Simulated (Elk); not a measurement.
# How CsCl absorbs light

CsCl in the cubic space group Pm3̄m; a = 4.123 Å. The run used PBEsol in Elk, from independent transitions between the bands, on a mesh of 11 × 11 × 11 k-points, with Lorentzian lines of 0.20 eV full width, widened afterwards by a Gaussian of 0.42 eV to dampen the ripples of the k-mesh. The curve follows from the dielectric function.

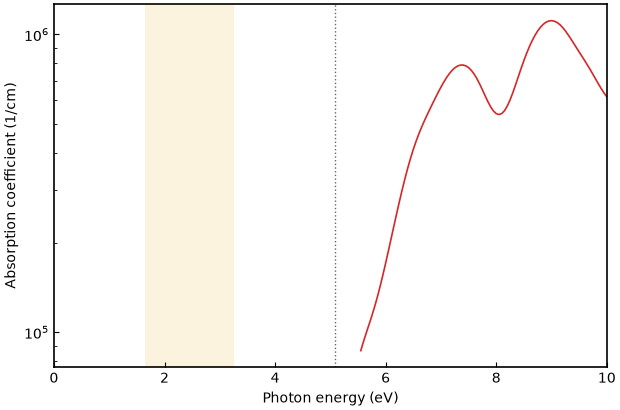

The dotted line marks the smallest vertical gap on the mesh, 5.09 eV. The absorption curve is drawn from 5.5 eV on, since nearer the gap the width of the lines shapes it. At 6.5 eV the coefficient is 410000 per cm, so the intensity falls to 1/e within 24.3 nm. Visible light is shaded. All of it lies below the calculated gap, so a perfect crystal would be colourless at this level.

Small bumps, above all near the onset, can be left over from the k-mesh. The attraction between electron and hole is left out; with a gap this wide it binds excitons that shape the first part of a measured spectrum. Local fields are left out too. Since PBEsol tends to underestimate gaps, a measured spectrum probably starts at higher energy, and what the run absorbs below the true gap is an error of the functional.

Measured cost of this study's runs, whether or not they are used above (Elk, PBEsol, LAPW, CsCl, 2 atoms, k-mesh 11×11×11), all on 4 threads of Intel Xeon 6975P-C (Granite Rapids), shared host:

| run | wall time |
| --- | --- |
| SCF | 5.7 s |
| independent-particle spectrum | 1.3 s |

Each time is that of one step. Some steps read the files of earlier runs, which need not all be listed here.
